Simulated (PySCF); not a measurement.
Excited-state calculation, with input and output: C3H4S

- system: C3H4S, SMILES C#CCS
- method: TDDFT (SVWN5)/def2-SVP, RKS (PySCF 2.14.0)

The geometry comes from this level: PBE0-D4/def2-TZVP.

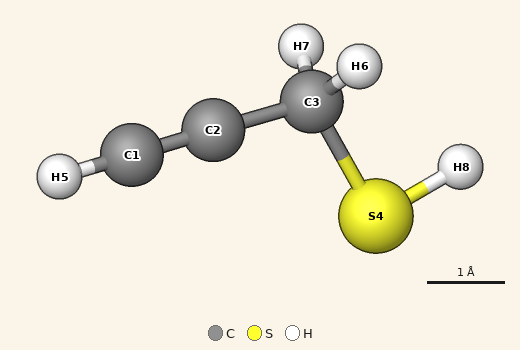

**Figure 1.** The structure (ball-and-stick view, seen at a tilt; atoms are numbered from 1 in the order of the input).

Input (job.py):
```python
# C#CCS
from pyscf import gto, dft, tdscf

mol = gto.M(
    atom='''
C     -1.624975     2.923595    -2.087580
C     -0.467140     1.440538    -0.824299
C      0.904612    -0.373032     0.691073
S     -0.744174    -3.406042     0.618318
H     -2.645617     4.246782    -3.206487
H      1.032168     0.291963     2.640136
H      2.813613    -0.611704    -0.054046
H      0.905746    -4.620191     2.117249
''',
    basis='def2-svp',
    verbose=4,
    unit='bohr',
    charge=0,
    max_memory=1860,
)

mf = dft.RKS(mol)
mf.xc = 'svwn'
mf.conv_tol = 1e-10
mf.grids.level = 6
mf.kernel()
if not mf.converged:
    mf = mf.newton().run(mf.mo_coeff, mf.mo_occ)

etot = mf.e_tot
print('E(%s) = %.9f' % ('SVWN5', etot))

td = mf.TDDFT()
td.nstates = 3
td.kernel()
td.analyze()
roots = td.e * 27.211386
osc = td.oscillator_strength()
print('state   eV      nm      f')
for i, (w, f) in enumerate(zip(roots, osc), 1):
    print('%3d %9.4f %8.1f %9.5f' % (i, w, 1239.842 / w, f))
```

Run on 1 thread of Arm Neoverse V1, 24 GiB of memory available, shared host.

Run as:
```bash
OMP_NUM_THREADS=1 python job.py
```

Output:
```
PySCF version 2.14.0

[INPUT] num. atoms = 8
[INPUT] num. electrons = 38
[INPUT] charge = 0
[INPUT] spin (= nelec alpha-beta = 2S) = 0
[INPUT] symmetry False subgroup None
[INPUT] Mole.unit = bohr
[INPUT] Symbol           X                Y                Z      unit          X                Y                Z       unit  Magmom
[INPUT]  1 C     -0.859899738315   1.547099847960  -1.104699761972 AA   -1.624975000000   2.923595000000  -2.087580000000 Bohr   0.0
[INPUT]  2 C     -0.247199842309   0.762299881064  -0.436200245784 AA   -0.467140000000   1.440538000000  -0.824299000000 Bohr   0.0
[INPUT]  3 C      0.478700055125  -0.197400033344   0.365700082682 AA    0.904612000000  -0.373032000000   0.691073000000 Bohr   0.0
[INPUT]  4 S     -0.393799921759  -1.802399805836   0.327199794702 AA   -0.744174000000  -3.406042000000   0.618318000000 Bohr   0.0
[INPUT]  5 H     -1.400000225223   2.247300254145  -1.696799847511 AA   -2.645617000000   4.246782000000  -3.206487000000 Bohr   0.0
[INPUT]  6 H      0.546199783441   0.154500166032   1.397099804929 AA    1.032168000000   0.291963000000   2.640136000000 Bohr   0.0
[INPUT]  7 H      1.488899879948  -0.323699816629  -0.028599911541 AA    2.813613000000  -0.611704000000  -0.054046000000 Bohr   0.0
[INPUT]  8 H      0.479300142082  -2.444899787298   1.120399920643 AA    0.905746000000  -4.620191000000   2.117249000000 Bohr   0.0

nuclear repulsion = 131.992813600131
number of shells = 38
number of NR pGTOs = 136
number of NR cGTOs = 80
basis = def2-svp
ecp = {}

******** <class 'pyscf.dft.rks.RKS'> ********
method = RKS
initial guess = minao
damping factor = 0
level_shift factor = 0
DIIS = <class 'pyscf.scf.diis.CDIIS'>
diis_start_cycle = 1
diis_space = 8
diis_damp = 0
SCF conv_tol = 1e-10
SCF conv_tol_grad = None
SCF max_cycles = 50
direct_scf = True
direct_scf_tol = 1e-13
XC library pyscf.dft.libxc version 7.0.0
    S. Lehtola, C. Steigemann, M. J.T. Oliveira, and M. A.L. Marques.,  SoftwareX 7, 1–5 (2018)
XC functionals = svwn
    P. A. M. Dirac.,  Math. Proc. Cambridge Philos. Soc. 26, 376 (1930)
    F. Bloch.,  Z. Phys. 57, 545 (1929)
    S. H. Vosko, L. Wilk, and M. Nusair.,  Can. J. Phys. 58, 1200 (1980)
radial grids:
    Treutler-Ahlrichs [JCP 102, 346 (1995); DOI:10.1063/1.469408] (M4) radial grids

becke partition: Becke, JCP 88, 2547 (1988); DOI:10.1063/1.454033
pruning grids: <function nwchem_prune>
grids dens level: 6
symmetrized grids: False
atomic radii adjust function: <function treutler_atomic_radii_adjust>
small_rho_cutoff = 0
Set gradient conv threshold to 1e-05
Initial guess from minao.
tot grids = 390184
init E= -512.430244079644
  HOMO = -0.269253138328068  LUMO = -0.0827307024311228  gap/eV = 5.07553
cycle= 1 E= -512.109875562511  delta_E= 0.32  |g|= 0.405  |ddm|= 3.28
  HOMO = -0.166104538569874  LUMO = 0.00526818014423069  gap/eV = 4.66329
cycle= 2 E= -512.088739980841  delta_E= 0.0211  |g|= 0.479  |ddm|= 1.16
  HOMO = -0.196375446094608  LUMO = -0.0263686603089317  gap/eV = 4.62612
cycle= 3 E= -512.15527559355  delta_E= -0.0665  |g|= 0.107  |ddm|= 0.708
  HOMO = -0.2045715057334  LUMO = -0.0262016649618255  gap/eV = 4.85369
cycle= 4 E= -512.156801109259  delta_E= -0.00153  |g|= 0.084  |ddm|= 0.158
  HOMO = -0.204454328505855  LUMO = -0.0241250746645023  gap/eV = 4.90701
cycle= 5 E= -512.158555389101  delta_E= -0.00175  |g|= 0.0145  |ddm|= 0.0823
  HOMO = -0.20334208294655  LUMO = -0.0242977781884162  gap/eV = 4.87204
cycle= 6 E= -512.158615071528  delta_E= -5.97e-05  |g|= 0.00422  |ddm|= 0.0262
  HOMO = -0.203474991748718  LUMO = -0.024329881509074  gap/eV = 4.87479
cycle= 7 E= -512.15861970324  delta_E= -4.63e-06  |g|= 0.000985  |ddm|= 0.00535
  HOMO = -0.203534968183945  LUMO = -0.0243890819462957  gap/eV = 4.87481
cycle= 8 E= -512.158619952598  delta_E= -2.49e-07  |g|= 0.000101  |ddm|= 0.00118
  HOMO = -0.203518885457362  LUMO = -0.0243876535838075  gap/eV = 4.87441
cycle= 9 E= -512.158619955778  delta_E= -3.18e-09  |g|= 2.87e-05  |ddm|= 0.000174
  HOMO = -0.203522389519648  LUMO = -0.0243875177770336  gap/eV = 4.87451
cycle= 10 E= -512.158619955985  delta_E= -2.07e-10  |g|= 9.42e-06  |ddm|= 5.06e-05
  HOMO = -0.203521070566486  LUMO = -0.024387387543813  gap/eV = 4.87448
cycle= 11 E= -512.158619956015  delta_E= -2.98e-11  |g|= 1.58e-06  |ddm|= 1.65e-05
  HOMO = -0.203521576436251  LUMO = -0.0243876566031211  gap/eV = 4.87448
```

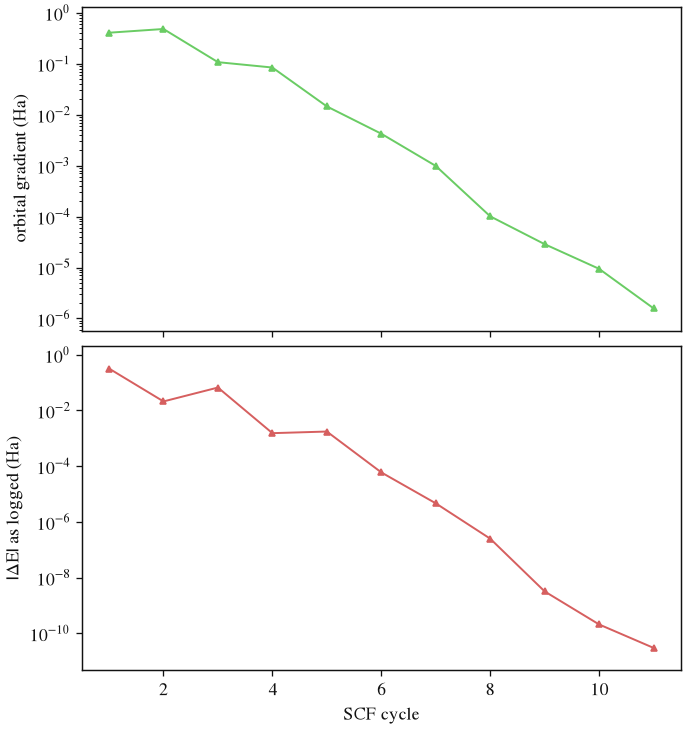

**Figure 2.** Convergence of the self-consistent field: orbital gradient and size of the energy change against the SCF cycle. The residual falls almost steadily, with no more than small rises.

```
Extra cycle  E= -512.158619956014  delta_E= 1.14e-12  |g|= 2.61e-06  |ddm|= 5.75e-06
converged SCF energy = -512.158619956014
E(SVWN5) = -512.158619956

******** <class 'pyscf.tdscf.rks.CasidaTDDFT'> for <class 'pyscf.dft.rks.RKS'> ********
nstates = 3 singlet
deg_eia_thresh = 1.000e-03
wfnsym = None
conv_tol = 1e-05
eigh lindep = 1e-12
eigh level_shift = 0
eigh max_cycle = 100

Excitation energies (eV)
[5.08512002 5.48327759 5.64113859]

** Singlet excitation energies and oscillator strengths **
      19 -> 20        0.69381
      19 -> 21        0.11979
      19 -> 20       -0.12000
      19 -> 21        0.69590
      19 -> 22       -0.70367

** Transition electric dipole moments (AU) **
state          X           Y           Z        Dip. S.      Osc.
  1        -0.0103      0.0052      0.0158      0.0004      0.0000
  2         0.0107     -0.0053     -0.0158      0.0004      0.0001
  3         0.1619      0.0164      0.1016      0.0368      0.0051

** Transition velocity dipole moments (imaginary part, AU) **
state          X           Y           Z        Dip. S.      Osc.
  1         0.0063     -0.0032     -0.0095      0.0001      0.0005
  2         0.0093     -0.0047     -0.0140      0.0003      0.0010
  3         0.0394      0.0105      0.0225      0.0022      0.0070

** Transition magnetic dipole moments (imaginary part, AU) **
state          X           Y           Z
  1        -0.1026     -0.0813     -0.0405
  2        -0.5313     -0.0804     -0.3242
  3        -0.1521      0.0774      0.2309
state   eV      nm      f
  1    5.0851    243.8   0.00005
  2    5.4833    226.1   0.00005
  3    5.6411    219.8   0.00508
```

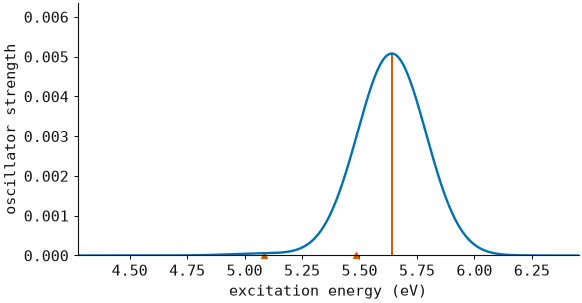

**Figure 3.** Computed excitations as sticks (degenerate states added up, dark ones marked on the axis), with a Gaussian envelope of 0.35 eV full width at half maximum, scaled to the tallest. Of the 3 states the lowest lies at 5.09 eV (f = 0.000); the strongest line is at 5.64 eV, or 220 nm (f = 0.005).

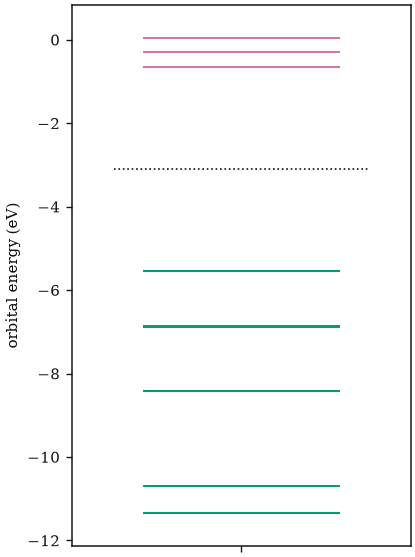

**Figure 4.** Orbital energies near the frontier; the dotted line parts filled from empty levels, and levels within 0.02 eV of each other stand side by side. Highest filled −5.54 eV, lowest empty −0.66 eV, 4.88 eV apart.

Summary:

```json
{"quantity": "outcome", "value": "converged"}
{"quantity": "total energy", "value": "−512.158620 hartree"}
{"quantity": "basis functions", "value": "80"}
{"quantity": "HOMO", "value": "−5.54 eV"}
{"quantity": "LUMO", "value": "−0.66 eV"}
{"quantity": "dipole moment", "value": "1.58 D"}
{"quantity": "lowest excitation", "value": "5.09 eV"}
{"quantity": "wall time", "value": "2 min"}
{"quantity": "peak memory", "value": "0.28 GiB"}
```
